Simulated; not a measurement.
**Single-point calculation, with input and output: SiH3Cl**

- system: SiH3Cl
- method: RKS PBE-D4/def2-TZVPPD

The input adds 2 ghost centres (basis functions without nuclei or electrons, not drawn) at the places of a partner molecule, so the energy is that in the basis of the pair. The geometry: rigid move from PBE0-D4/def2-TZVP.

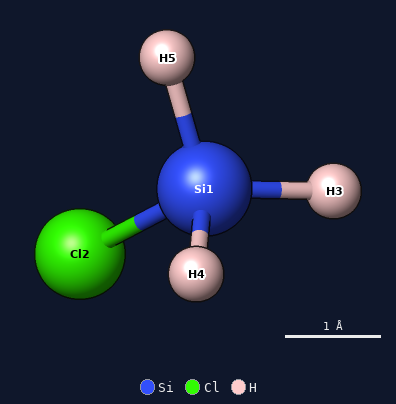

*The structure as given in the input (ball-and-stick view, seen at a tilt; atoms are numbered from 1 in the order of the input).*

Input
```yaml
crystal:
  periodic: [false, false, false]
  atoms:
    - {symbol: Si, position_ang: [-0.313729, 0.654031, 4.380909]}
    - {symbol: Cl, position_ang: [-0.037101, 0.978123, 6.395230]}
    - {symbol: H, position_ang: [0.975088, 0.916957, 3.700616]}
    - {symbol: H, position_ang: [-1.360020, 1.585330, 3.905535]}
    - {symbol: H, position_ang: [-0.727458, -0.754187, 4.196267]}
basis:
  gaussian:
    orbitals: "def2-TZVPPD.json"
    ghost_atoms:
      - {symbol: Cl, position_ang: [-0.458783, -0.372852, -2.528338]}
      - {symbol: H, position_ang: [0.800856, -0.417238, -2.749446]}
hamiltonian: {xc: pbe, dispersion: d4}
```

Run on 4 threads of AMD EPYC, 31 GiB of memory available, shared host.

Launch command:
```bash
dft run in.yaml --threads 4 --pin off --events-out ev --progress --plain --max-ram 9574MiB
```

What the program printed
```
Functional definition: PBE
  name "PBE"
  cite "Perdew, Burke & Ernzerhof, Phys. Rev. Lett. 77, 3865 (1996) doi:10.1103/PhysRevLett.77.3865"
  parent pbe
  parameter kappa = 0.804
  parameter beta = 0.06672455060314922
  exchange = pbe_x(kappa = kappa, mu = beta*pi^2/3)
  correlation = pbe_c(beta = beta)
1181 factors; their error is unknown
mean field evaluation 1: about -20440.5710 eV, gradient 1.6e1 eV
mean field evaluation 2: about -20440.9498 eV, gradient 1.4e1 eV
mean field evaluation 4: about -20441.4697 eV, gradient 1.1e0 eV
mean field evaluation 8: about -20441.4531 eV, gradient 2.4e-1 eV
mean field -20441.45313124 eV, -751.2095468584 hartree, gradient 4.7e-5 eV, S^2 0.000000; 0 other end points of the search recorded, 0 dependent functions left out
reference -20441.45318135 eV, -751.2095487000 hartree; 17, 17 occupied and 201, 201 virtual orbitals, 1181 factors
Total energy: -20441.52814918 eV, -751.2123037170 hartree
```

Results in brief

- outcome: converged
- total energy: −20441.5281 eV
- mean-field energy: −20441.4532 eV
- dispersion energy: −0.0750 eV
- SCF solution under orbital rotations: stable
- peak memory: 0.45 GiB

Cost: the PBE-D4/def2-TZVPPD run behind this (5 atoms in its input) needed 0.45 s of wall time on 4 threads of AMD EPYC 9R45. The machine was shared, so the time is rough. The program was a development build.
